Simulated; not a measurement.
# LaIr$_{3}$S$_{6}$: geometry relaxation (part 1 of 2)

LaIr$_{3}$S$_{6}$ (Fm-3m, 10 atoms in the cell), computed with DFT PBE, scalar-relativistic, plane waves, PAW, spin-polarised.

The structure was made by a generator, so it may or may not be a known phase. Figures and captions count atoms from 1; the log counts them from 0 in places.

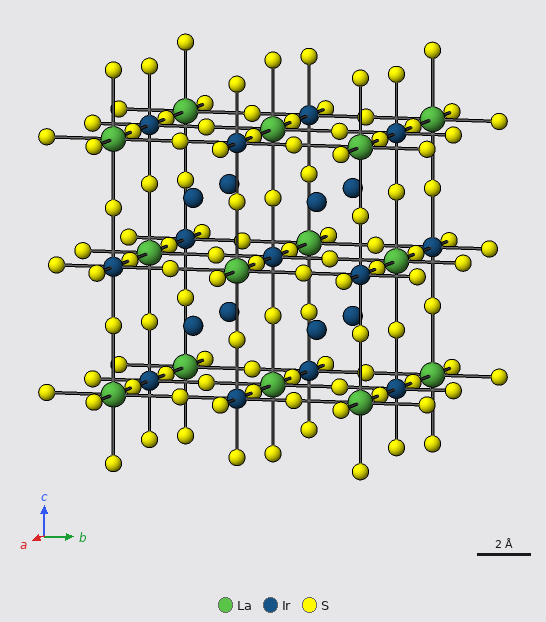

*The starting structure (ball-and-stick view of the cell 4 times as large as that of the calculation, set on its symmetry axes, seen slightly off an axis; bonded neighbours outside the cell are drawn too). An atom can appear more than once, as a periodic image.*

## Input file
```yaml
crystal:
  lattice:
    - [0.0, 4.9163808122, 4.9163808122]
    - [4.9163808122, 0.0, 4.9163808122]
    - [4.9163808122, 4.9163808122, 0.0]
  atoms:
    - { symbol: La, position: [0.0, 0.0, 0.0] }
    - { symbol: Ir, position: [0.75, 0.75, 0.75], spin: 2.24 }
    - { symbol: Ir, position: [0.25, 0.25, 0.25], spin: 2.24 }
    - { symbol: Ir, position: [0.5, 0.5, 0.5] }
    - { symbol: S, position: [0.7301734196, 0.2698265804, 0.2698265804], spin: 0.2 }
    - { symbol: S, position: [0.2698265804, 0.2698265804, 0.7301734196], spin: 0.2 }
    - { symbol: S, position: [0.2698265804, 0.7301734196, 0.7301734196], spin: 0.2 }
    - { symbol: S, position: [0.2698265804, 0.7301734196, 0.2698265804], spin: 0.2 }
    - { symbol: S, position: [0.7301734196, 0.2698265804, 0.7301734196], spin: 0.2 }
    - { symbol: S, position: [0.7301734196, 0.7301734196, 0.2698265804], spin: 0.2 }
basis:
  ecutwfc: 420
kpoints:
  mp_grid: { grid: [8, 8, 8] }
hamiltonian:
  xc: pbe
scf:
  occupations: { method: gaussian, width: 0.1 }
output:
  forces: true
  stress: true
  eigenvalues: true
  populations: true
  write_density: true
  write_potential: true
  elf: true
  volumetric_format: npy
magnetization:
  spin_polarized: true
relax:
  adjacent_minimum: "off"
  f_tol: 0.01
  max_steps: 80
  cell: { stress_tol: 0.05 }
```

Hardware: 1 thread of Arm Neoverse N1, 60 GiB of memory available, shared host.

Run as:
```bash
dft run input.yaml --threads 1 --pin off --max-ram 2560MiB --backend cpu --events-out ev --progress --plain --runs-dir out
```

## The program's output
```
La: projections on atomic orbitals take those of the free atom [Kr 4d10] 4f0 5s2 5p6 5d1 6s2, of charge +0.00 (hamiltonian.pseudopotentials.projection_atoms); the dataset's partial waves leave at most 1.9e-5 of an orbital's norm unspanned inside its sphere
Engine: dft, aarch64-unknown-linux-gnu
Pseudopotentials: kind: paw
Pseudopotential: La, paw, valence charge 11, recommended cutoff 420 eV (normal), La.paw
Pseudopotential: Ir, paw, valence charge 17, recommended cutoff 420 eV (normal), Ir.paw
Pseudopotential: S, paw, valence charge 6, recommended cutoff 420 eV (normal), S.paw
Functional definition: PBE
  parameter kappa = 0.804
  parameter beta = 0.06672455060314922
  exchange = pbe_x(kappa = kappa, mu = beta*pi^2/3)
  correlation = pbe_c(beta = beta)
Crystal: 10 atoms, lattice volume = 237.666 Å³
Basis set: ecut = 420 eV, 4645 PW (Γ), exchange–correlation on 96×96×96 points (8 copies of the dense FFT grid, shifted against one another)
Bands: 63, of which v1, the nominal top of the filled ones, is band 49 counted from 1 (48 counted from 0)
Symmetry: 48 space group operations
Space group: Fm-3m (ITA 225), of the structure as read, at distance tolerance 6.2e-5 Å
Magnetic group: BNS 225.116 (UNI 1618), of the structure as read, at distance tolerance 6.2e-5 Å
k-points: 29 of 512
Non-local potential: La, projectors of the file, l = 0: 3, l = 1: 2, l = 2: 2, l = 3: 3
Non-local potential: Ir, projectors of the file, l = 0: 3, l = 1: 2, l = 2: 2, l = 3: 1
Non-local potential: S, projectors of the file, l = 0: 2, l = 1: 2, l = 2: 2
PAW form: soft (Blöchl's): semilocal exchange-correlation on the pseudo side does not see the compensation charge
PAW one-centre angular grid: La, 590 points (default); XC on 64 Gauss nodes
PAW one-centre angular grid: Ir, 590 points (default); XC on 64 Gauss nodes
PAW one-centre angular grid: S, 110 points (default); XC on 64 Gauss nodes
Initial density: superposition of atomic densities (chi_scale 0.1, normalization cell, long waves kept (reshape's long-wave potential 0.01 eV rms))
Starting moments: Σ|m| = 5.68 μB on 8 of 10 sites
Initial wavefunctions: pseudopotential atomic-orbital guess
Functional: x = pbe(κ = 0.804, μ = 0.2195149727645171), c = pbe(β = 0.06672455060314922)
SCF iter   1: F=—  HF=-47475.088563 eV  |F-HF|=—  |Δ(HF+E_count)|=         —  Δρ=1.96e-1 (↑1.81e-1 ↓1.96e-1)  dr2=7.50e2  dr2_m=3.27e-1  M=5.507 μB ∫|m|=6.096 μB  β_m=0.30  ethr=3.10e-3  ⟨swp⟩=5.6  Hψ=12708  notcnv=0
Mixer restart at iter 1: flushing history
preconditioner: auto → Kerker (q_TF=auto, 2.354 Å⁻¹)  [metal: Δε(μ)=0.001 eV  Ē_g=5.979 eV  σ=0.100 eV  W_gap=0.00  n_scr=58 (ndim 8)  ℏωp=20.4 eV  f_vac=0.000  D(μ)=27.91/eV (n_scr^D=410)]
spin=Collinear: Kerker preconditioning applied to the charge; magnetization (m = ρ↑ − ρ↓) channel mixes plain (no charge-response kernel on spin).
SCF iter   2: F=—  HF=-47468.103499 eV  |F-HF|=—  |Δ(HF+E_count)|=    6.99e0  Δρ=5.24e-2 (↑4.87e-2 ↓5.24e-2)  dr2=2.67e1  dr2_m=2.97e-2  M=5.849 μB ∫|m|=5.863 μB  β_m=0.27  ethr=3.10e-3  ⟨swp⟩=8.3  Hψ=15258  notcnv=0  defer=196
SCF iter   3: F=—  HF=-47464.393542 eV  |F-HF|=—  |Δ(HF+E_count)|=    3.71e0  Δρ=4.00e-2 (↑3.70e-2 ↓4.00e-2)  dr2=1.44e1  dr2_m=1.70e-2  M=5.739 μB ∫|m|=5.833 μB  β_m=0.62  ethr=3.10e-3  ⟨swp⟩=3.0  Hψ=7090  notcnv=0  defer=251
SCF iter   4: F=—  HF=-47459.851021 eV  |F-HF|=—  |Δ(HF+E_count)|=    4.54e0  Δρ=8.00e-3 (↑7.54e-3 ↓8.00e-3)  dr2=7.69e-1  dr2_m=2.60e-3  M=5.659 μB ∫|m|=5.872 μB  β_m=0.62  ethr=3.10e-3  ⟨swp⟩=5.9  Hψ=11169  notcnv=0  defer=300
SCF iter   5: F=—  HF=-47459.782137 eV  |F-HF|=—  |Δ(HF+E_count)|=   6.89e-2  Δρ=5.92e-3 (↑5.92e-3 ↓5.79e-3)  dr2=7.61e-1  dr2_m=5.20e-3  M=5.513 μB ∫|m|=5.837 μB  β_m=0.81  ethr=7.85e-4  ⟨swp⟩=3.6  Hψ=7853  notcnv=0  defer=316
SCF iter   6: F=—  HF=-47459.841480 eV  |F-HF|=—  |Δ(HF+E_count)|=   5.93e-2  Δρ=4.28e-3 (↑3.74e-3 ↓4.28e-3)  dr2=2.76e-1  dr2_m=3.87e-3  M=5.406 μB ∫|m|=5.727 μB  β_m=0.91  ethr=7.76e-4  ⟨swp⟩=2.5  Hψ=4127  notcnv=0  defer=315
SCF iter   7: F=—  HF=-47459.823644 eV  |F-HF|=—  |Δ(HF+E_count)|=         —  Δρ=2.82e-3 (↑2.30e-3 ↓2.82e-3)  dr2=9.37e-2  dr2_m=4.70e-3  M=5.151 μB ∫|m|=5.483 μB  β_m=0.91  ethr=2.81e-4  ⟨swp⟩=2.3  Hψ=4500  notcnv=0  defer=341
Mixer restart at iter 7: flushing history
SCF iter   8: F=—  HF=-47459.810389 eV  |F-HF|=—  |Δ(HF+E_count)|=   1.33e-2  Δρ=1.93e-3 (↑1.93e-3 ↓1.48e-3)  dr2=5.46e-2  dr2_m=3.81e-4  M=5.153 μB ∫|m|=5.451 μB  β_m=0.77  ethr=9.57e-5  ⟨swp⟩=3.0  Hψ=6430  notcnv=0  defer=335
SCF iter   9: F=—  HF=-47459.804884 eV  |F-HF|=—  |Δ(HF+E_count)|=   5.50e-3  Δρ=7.86e-4 (↑6.39e-4 ↓7.86e-4)  dr2=6.34e-3  dr2_m=3.86e-4  M=5.096 μB ∫|m|=5.420 μB  β_m=0.69  ethr=5.57e-5  ⟨swp⟩=2.1  Hψ=5521  notcnv=0  defer=337
SCF iter  10: F=—  HF=-47459.804603 eV  |F-HF|=—  |Δ(HF+E_count)|=   2.81e-4  Δρ=2.44e-4 (↑2.03e-4 ↓2.44e-4)  dr2=4.74e-4  dr2_m=3.95e-5  M=5.109 μB ∫|m|=5.427 μB  β_m=0.84  ethr=6.47e-6  ⟨swp⟩=1.7  Hψ=4121  notcnv=0  defer=337
SCF iter  11: F=—  HF=-47459.804712 eV  |F-HF|=—  |Δ(HF+E_count)|=   1.09e-4  Δρ=1.29e-4 (↑5.23e-5 ↓1.29e-4)  dr2=6.34e-5  dr2_m=7.90e-6  M=5.114 μB ∫|m|=5.431 μB  β_m=0.92  ethr=4.84e-7  ⟨swp⟩=2.3  Hψ=5327  notcnv=0  defer=337
SCF iter  12: F=—  HF=-47459.804747 eV  |F-HF|=—  |Δ(HF+E_count)|=   3.51e-5  Δρ=6.22e-5 (↑2.02e-5 ↓6.22e-5)  dr2=8.71e-6  dr2_m=2.26e-6  M=5.114 μB ∫|m|=5.432 μB  β_m=0.96  ethr=6.47e-8  ⟨swp⟩=2.3  Hψ=5802  notcnv=0  defer=337
SCF iter  13: F=—  HF=-47459.804755 eV  |F-HF|=—  |Δ(HF+E_count)|=   7.86e-6  Δρ=3.87e-5 (↑1.00e-5 ↓3.87e-5)  dr2=5.19e-6  dr2_m=9.49e-7  M=5.112 μB ∫|m|=5.431 μB  β_m=0.98  ethr=8.89e-9  ⟨swp⟩=2.0  Hψ=6268  notcnv=0  defer=337
SCF iter  14: F=—  HF=-47459.804755 eV  |F-HF|=—  |Δ(HF+E_count)|=   1.95e-7  Δρ=2.73e-5 (↑7.69e-6 ↓2.73e-5)  dr2=2.39e-6  dr2_m=4.55e-7  M=5.112 μB ∫|m|=5.431 μB  β_m=0.99  ethr=5.30e-9  ⟨swp⟩=2.0  Hψ=6186  notcnv=0  defer=337
SCF iter  15: F=—  HF=-47459.804757 eV  |F-HF|=—  |Δ(HF+E_count)|=   1.43e-6  Δρ=1.70e-5 (↑6.12e-6 ↓1.70e-5)  dr2=9.32e-7  dr2_m=2.36e-7  M=5.113 μB ∫|m|=5.432 μB  β_m=1.00  ethr=2.44e-9  ⟨swp⟩=2.6  Hψ=5874  notcnv=0  defer=333
SCF iter  16: F=—  HF=-47459.804757 eV  |F-HF|=—  |Δ(HF+E_count)|=   1.69e-7  Δρ=5.96e-6 (↑1.24e-6 ↓5.96e-6)  dr2=1.05e-7  dr2_m=2.03e-8  M=5.113 μB ∫|m|=5.432 μB  β_m=1.00  ethr=9.51e-10  ⟨swp⟩=2.3  Hψ=5091  notcnv=0  defer=333
SCF iter  17: F=—  HF=-47459.804757 eV  |F-HF|=—  |Δ(HF+E_count)|=   4.71e-8  Δρ=1.37e-6 (↑5.56e-7 ↓1.37e-6)  dr2=9.81e-9  dr2_m=1.27e-9  M=5.113 μB ∫|m|=5.432 μB  β_m=1.00  ethr=1.07e-10  ⟨swp⟩=2.0  Hψ=6360  notcnv=0  defer=333
SCF iter  18: F=-47459.804757 eV  HF=-47459.804757 eV  |F-HF|=3.24e-8  |Δ(HF+E_count)|=   4.91e-9  Δρ=2.20e-6 (↑6.27e-7 ↓2.20e-6)  dr2=3.70e-8  dr2_m=2.87e-9  M=5.113 μB ∫|m|=5.432 μB  ethr=1.00e-11  ⟨swp⟩=13.8  Hψ=26016  notcnv=0
SCF 1 converged in 18 iterations: F = -47459.804757 eV  dr2 = 3.70e-8
  greatest PAW one-centre occupation: 1.003 electrons in one spin orbital (limit 2), on the Ir atom at site 2 (counted from 0), in its partial waves of l = 1
relax step   1: F+E_penalty+E_count = -47459.80475676 eV  Δ(F+E_penalty+E_count) = +0.000e0 eV  max|allowed force component| = 1.157e-2 eV/Å  Δτ_max = 0.0000 Å  P = +0.016 GPa  Ω = 237.666 Å³  (18 SCF iters, dr2 threshold 1.00e-7 eV, accepted)
Crystal: 10 atoms, lattice volume = 237.849 Å³
Initial density: handed on by an earlier stage of this run
Starting moments: Σ|m| = 5.68 μB on 8 of 10 sites; this step starts from the density that it was given
Initial wavefunctions: those handed on with the density
iter 1 solved again at ethr=1.81e-7 eV; its pass at ethr=3.10e-3 eV (dr2=1.78e-4 eV) is discarded
SCF iter   1: F=—  HF=-47459.804984 eV  |F-HF|=—  |Δ(HF+E_count)|=         —  Δρ=7.52e-5 (↑7.52e-5 ↓6.48e-5)  dr2=1.78e-4  dr2_m=1.00e-6  M=5.117 μB ∫|m|=5.435 μB  β_m=0.65  ethr=1.81e-7  ⟨swp⟩=1.1  Hψ=12378  notcnv=0
preconditioner: auto → Kerker (q_TF=auto, 2.017 Å⁻¹)  [metal: Δε(μ)=0.005 eV  Ē_g=7.408 eV  σ=0.100 eV  W_gap=0.03  n_scr=26 (ndim 8)  ℏωp=20.4 eV  f_vac=0.000  D(μ)=15.81/eV (n_scr^D=168)]
spin=Collinear: Kerker preconditioning applied to the charge; magnetization (m = ρ↑ − ρ↓) channel mixes plain (no charge-response kernel on spin).
SCF iter   2: F=—  HF=-47459.804742 eV  |F-HF|=—  |Δ(HF+E_count)|=   2.42e-4  Δρ=4.31e-5 (↑4.31e-5 ↓3.71e-5)  dr2=3.02e-5  dr2_m=3.38e-7  M=5.117 μB ∫|m|=5.436 μB  β_m=0.49  ethr=1.81e-7  ⟨swp⟩=2.0  Hψ=4852  notcnv=0
SCF iter   3: F=—  HF=-47459.804738 eV  |F-HF|=—  |Δ(HF+E_count)|=   4.37e-6  Δρ=2.21e-5 (↑2.21e-5 ↓1.91e-5)  dr2=1.06e-5  dr2_m=9.50e-8  M=5.117 μB ∫|m|=5.436 μB  β_m=0.48  ethr=3.09e-8  ⟨swp⟩=2.0  Hψ=4860  notcnv=0
SCF iter   4: F=—  HF=-47459.804736 eV  |F-HF|=—  |Δ(HF+E_count)|=   1.54e-6  Δρ=8.24e-6 (↑7.77e-6 ↓8.24e-6)  dr2=1.03e-6  dr2_m=1.08e-8  M=5.117 μB ∫|m|=5.436 μB  β_m=0.66  ethr=1.08e-8  ⟨swp⟩=2.0  Hψ=4628  notcnv=0
SCF iter   5: F=—  HF=-47459.804736 eV  |F-HF|=—  |Δ(HF+E_count)|=   2.15e-7  Δρ=3.36e-6 (↑2.31e-6 ↓3.36e-6)  dr2=6.30e-8  dr2_m=7.43e-9  M=5.118 μB ∫|m|=5.436 μB  β_m=0.83  ethr=1.05e-9  ⟨swp⟩=2.1  Hψ=5712  notcnv=0
SCF iter   6: F=—  HF=-47459.804736 eV  |F-HF|=—  |Δ(HF+E_count)|=   1.21e-7  Δρ=3.18e-6 (↑1.45e-6 ↓3.18e-6)  dr2=5.01e-8  dr2_m=9.22e-9  M=5.118 μB ∫|m|=5.437 μB  β_m=0.92  ethr=6.43e-11  ⟨swp⟩=2.0  Hψ=5216  notcnv=0
SCF iter   7: F=—  HF=-47459.804736 eV  |F-HF|=—  |Δ(HF+E_count)|=   5.91e-8  Δρ=2.33e-6 (↑2.33e-6 ↓1.59e-6)  dr2=2.20e-8  dr2_m=4.50e-9  M=5.118 μB ∫|m|=5.437 μB  β_m=0.79  ethr=5.11e-11  ⟨swp⟩=2.0  Hψ=6246  notcnv=0
SCF iter   8: F=—  HF=-47459.804736 eV  |F-HF|=—  |Δ(HF+E_count)|=   8.04e-9  Δρ=6.75e-7 (↑6.75e-7 ↓4.77e-7)  dr2=1.87e-9  dr2_m=4.09e-10  M=5.119 μB ∫|m|=5.437 μB  β_m=0.89  ethr=2.25e-11  ⟨swp⟩=2.4  Hψ=5593  notcnv=0
SCF iter   9: F=—  HF=-47459.804736 eV  |F-HF|=—  |Δ(HF+E_count)|=  2.55e-10  Δρ=2.64e-7 (↑5.67e-8 ↓2.64e-7)  dr2=4.07e-10  dr2_m=3.09e-11  M=5.119 μB ∫|m|=5.437 μB  β_m=0.95  ethr=1.91e-12  ⟨swp⟩=2.1  Hψ=5435  notcnv=0
SCF iter  10: F=-47459.804736 eV  HF=-47459.804736 eV  |F-HF|=3.06e-10  |Δ(HF+E_count)|=  6.26e-10  Δρ=2.45e-7 (↑5.26e-8 ↓2.45e-7)  dr2=3.83e-10  dr2_m=3.40e-11  M=5.119 μB ∫|m|=5.437 μB  ethr=1.00e-12  ⟨swp⟩=4.1  Hψ=17543  notcnv=0
SCF 2 converged in 10 iterations: F = -47459.804736 eV  dr2 = 3.83e-10
relax step   2: F+E_penalty+E_count = -47459.80473612 eV  Δ(F+E_penalty+E_count) = +2.064e-5 eV  max|allowed force component| = 1.297e-2 eV/Å  Δτ_max = 0.0010 Å  P = -0.011 GPa  Ω = 237.849 Å³  energy of the carried Pulay correction = -1.902e-5 eV  (10 SCF iters, dr2 threshold 8.36e-9 eV, rejected (line search))
Crystal: 10 atoms, lattice volume = 237.755 Å³
iter 1 solved again at ethr=4.92e-8 eV; its pass at ethr=3.10e-3 eV (dr2=4.82e-5 eV) is discarded
SCF iter   1: F=—  HF=-47459.804992 eV  |F-HF|=—  |Δ(HF+E_count)|=         —  Δρ=3.90e-5 (↑3.90e-5 ↓3.38e-5)  dr2=4.84e-5  dr2_m=2.50e-7  M=5.117 μB ∫|m|=5.436 μB  β_m=0.65  ethr=4.92e-8  ⟨swp⟩=1.1  Hψ=12373  notcnv=0
preconditioner: auto → Kerker (q_TF=auto, 2.017 Å⁻¹)  [metal: Δε(μ)=0.005 eV  Ē_g=7.405 eV  σ=0.100 eV  W_gap=0.03  n_scr=26 (ndim 8)  ℏωp=20.4 eV  f_vac=0.000  D(μ)=15.80/eV (n_scr^D=168)]
spin=Collinear: Kerker preconditioning applied to the charge; magnetization (m = ρ↑ − ρ↓) channel mixes plain (no charge-response kernel on spin).
SCF iter   2: F=—  HF=-47459.804771 eV  |F-HF|=—  |Δ(HF+E_count)|=   2.22e-4  Δρ=2.22e-5 (↑2.22e-5 ↓1.93e-5)  dr2=8.08e-6  dr2_m=8.67e-8  M=5.116 μB ∫|m|=5.435 μB  β_m=0.49  ethr=4.92e-8  ⟨swp⟩=2.0  Hψ=4844  notcnv=0
SCF iter   3: F=—  HF=-47459.804769 eV  |F-HF|=—  |Δ(HF+E_count)|=   1.17e-6  Δρ=1.15e-5 (↑1.15e-5 ↓9.95e-6)  dr2=2.85e-6  dr2_m=2.55e-8  M=5.116 μB ∫|m|=5.435 μB  β_m=0.48  ethr=8.25e-9  ⟨swp⟩=2.0  Hψ=4860  notcnv=0
SCF iter   4: F=—  HF=-47459.804769 eV  |F-HF|=—  |Δ(HF+E_count)|=   4.14e-7  Δρ=4.31e-6 (↑4.04e-6 ↓4.31e-6)  dr2=2.72e-7  dr2_m=3.28e-9  M=5.116 μB ∫|m|=5.435 μB  β_m=0.66  ethr=2.91e-9  ⟨swp⟩=2.0  Hψ=4603  notcnv=0
SCF iter   5: F=—  HF=-47459.804769 eV  |F-HF|=—  |Δ(HF+E_count)|=   5.31e-8  Δρ=1.83e-6 (↑1.23e-6 ↓1.83e-6)  dr2=1.78e-8  dr2_m=2.35e-9  M=5.116 μB ∫|m|=5.435 μB  β_m=0.83  ethr=2.78e-10  ⟨swp⟩=2.0  Hψ=5710  notcnv=0
SCF iter   6: F=—  HF=-47459.804769 eV  |F-HF|=—  |Δ(HF+E_count)|=   3.43e-8  Δρ=1.71e-6 (↑7.88e-7 ↓1.71e-6)  dr2=1.44e-8  dr2_m=2.70e-9  M=5.116 μB ∫|m|=5.435 μB  β_m=0.92  ethr=1.81e-11  ⟨swp⟩=2.0  Hψ=5215  notcnv=0
SCF iter   7: F=—  HF=-47459.804769 eV  |F-HF|=—  |Δ(HF+E_count)|=   1.63e-8  Δρ=1.22e-6 (↑1.22e-6 ↓8.21e-7)  dr2=5.97e-9  dr2_m=1.21e-9  M=5.116 μB ∫|m|=5.435 μB  β_m=0.78  ethr=1.47e-11  ⟨swp⟩=2.0  Hψ=6243  notcnv=0
SCF iter   8: F=—  HF=-47459.804769 eV  |F-HF|=—  |Δ(HF+E_count)|=   2.10e-9  Δρ=3.55e-7 (↑3.55e-7 ↓2.47e-7)  dr2=4.77e-10  dr2_m=1.16e-10  M=5.116 μB ∫|m|=5.435 μB  β_m=0.89  ethr=6.09e-12  ⟨swp⟩=2.4  Hψ=5619  notcnv=0
SCF iter   9: F=—  HF=-47459.804769 eV  |F-HF|=—  |Δ(HF+E_count)|=    0.00e0  Δρ=1.30e-7 (↑3.02e-8 ↓1.30e-7)  dr2=9.52e-11  dr2_m=7.10e-12  M=5.116 μB ∫|m|=5.435 μB  β_m=0.94  ethr=1.00e-12  ⟨swp⟩=1.9  Hψ=4528  notcnv=0
SCF iter  10: F=—  HF=-47459.804769 eV  |F-HF|=—  |Δ(HF+E_count)|=  1.67e-10  Δρ=5.46e-8 (↑9.38e-9 ↓5.46e-8)  dr2=3.66e-12  dr2_m=1.92e-12  M=5.116 μB ∫|m|=5.435 μB  β_m=0.97  ethr=1.00e-12  ⟨swp⟩=2.0  Hψ=4310  notcnv=0
SCF iter  11: F=-47459.804769 eV  HF=-47459.804769 eV  |F-HF|=7.28e-12  |Δ(HF+E_count)|=  7.28e-12  Δρ=5.55e-8 (↑1.22e-8 ↓5.55e-8)  dr2=2.12e-11  dr2_m=1.64e-12  M=5.116 μB ∫|m|=5.435 μB  ethr=1.00e-12  ⟨swp⟩=4.0  Hψ=14407  notcnv=0
SCF 3 converged in 11 iterations: F = -47459.804769 eV  dr2 = 2.12e-11
relax step   3: F+E_penalty+E_count = -47459.80476903 eV  Δ(F+E_penalty+E_count) = -1.227e-5 eV  max|allowed force component| = 9.435e-5 eV/Å  Δτ_max = 0.0005 Å  P = +0.002 GPa  Ω = 237.755 Å³  energy of the carried Pulay correction = -9.247e-6 eV  (11 SCF iters, accepted)
Initial wavefunctions: pseudopotential atomic-orbital guess (no wavefunctions were taken with the density)
iter 1 solved again at ethr=2.30e-7 eV; its pass at ethr=3.10e-3 eV (dr2=2.25e-4 eV) is discarded
SCF iter   1: F=—  HF=-47459.804856 eV  |F-HF|=—  |Δ(HF+E_count)|=         —  Δρ=3.45e-5 (↑3.45e-5 ↓2.86e-5)  dr2=1.97e-7  dr2_m=1.94e-8  M=5.116 μB ∫|m|=5.435 μB  β_m=0.65  ethr=2.30e-7  ⟨swp⟩=3.0  Hψ=22555  notcnv=0
preconditioner: auto → Kerker (q_TF=auto, 2.017 Å⁻¹)  [metal: Δε(μ)=0.005 eV  Ē_g=7.407 eV  σ=0.100 eV  W_gap=0.03  n_scr=26 (ndim 8)  ℏωp=20.4 eV  f_vac=0.000  D(μ)=15.80/eV (n_scr^D=168)]
spin=Collinear: Kerker preconditioning applied to the charge; magnetization (m = ρ↑ − ρ↓) channel mixes plain (no charge-response kernel on spin).
SCF iter   2: F=—  HF=-47459.804753 eV  |F-HF|=—  |Δ(HF+E_count)|=   1.03e-4  Δρ=1.23e-5 (↑1.23e-5 ↓1.02e-5)  dr2=3.01e-8  dr2_m=2.38e-9  M=5.116 μB ∫|m|=5.435 μB  β_m=0.65  ethr=2.01e-10  ⟨swp⟩=2.2  Hψ=6508  notcnv=0
SCF iter   3: F=—  HF=-47459.804770 eV  |F-HF|=—  |Δ(HF+E_count)|=   1.69e-5  Δρ=1.28e-6 (↑1.28e-6 ↓1.05e-6)  dr2=1.79e-8  dr2_m=4.20e-11  M=5.116 μB ∫|m|=5.435 μB  β_m=0.50  ethr=3.07e-11  ⟨swp⟩=2.0  Hψ=5215  notcnv=0
SCF iter   4: F=—  HF=-47459.804770 eV  |F-HF|=—  |Δ(HF+E_count)|=   6.11e-8  Δρ=1.24e-7 (↑1.11e-7 ↓1.24e-7)  dr2=6.71e-11  dr2_m=5.69e-12  M=5.116 μB ∫|m|=5.435 μB  β_m=0.55  ethr=1.83e-11  ⟨swp⟩=2.0  Hψ=4481  notcnv=0
SCF iter   5: F=—  HF=-47459.804771 eV  |F-HF|=—  |Δ(HF+E_count)|=   5.05e-7  Δρ=6.26e-8 (↑3.15e-8 ↓6.26e-8)  dr2=8.80e-12  dr2_m=2.00e-12  M=5.116 μB ∫|m|=5.435 μB  β_m=0.78  ethr=1.00e-12  ⟨swp⟩=1.1  Hψ=3669  notcnv=0
SCF iter   6: F=-47459.804771 eV  HF=-47459.804771 eV  |F-HF|=2.18e-11  |Δ(HF+E_count)|=  2.91e-11  Δρ=7.23e-8 (↑1.69e-8 ↓7.23e-8)  dr2=3.42e-11  dr2_m=3.10e-12  M=5.116 μB ∫|m|=5.435 μB  ethr=1.00e-12  ⟨swp⟩=5.0  Hψ=16848  notcnv=0
SCF 4 converged in 6 iterations: F = -47459.804771 eV  dr2 = 3.42e-11
relax step   4: F+E_penalty+E_count = -47459.80477066 eV  Δ(F+E_penalty+E_count) = -1.633e-6 eV  max|allowed force component| = 9.464e-5 eV/Å  Δτ_max = 0.0000 Å  P = +0.002 GPa  Ω = 237.755 Å³  stress off target by 2.30e-3 GPa  SCF on the basis re-selected at this cell (its energy is not comparable with the rows above)  (6 SCF iters)
```

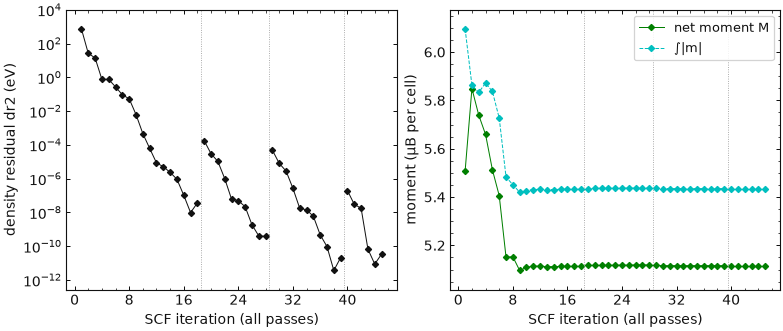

*Convergence of the self-consistent field: density residual dr2 and magnetic moment against the SCF iteration. The dotted lines part the SCF passes of the relaxation: geometry steps, rejected trials and re-solves on a re-selected basis.*

The passes take 18, 10, 11 and 6 iterations. The net moment goes from 5.5 to 5.1 μB per cell.

Cost: the PBE cell relaxation behind this (10 atoms in its input) needed 11 min of wall time on one thread of Arm Neoverse N1. The machine was shared, and the program was a development build.
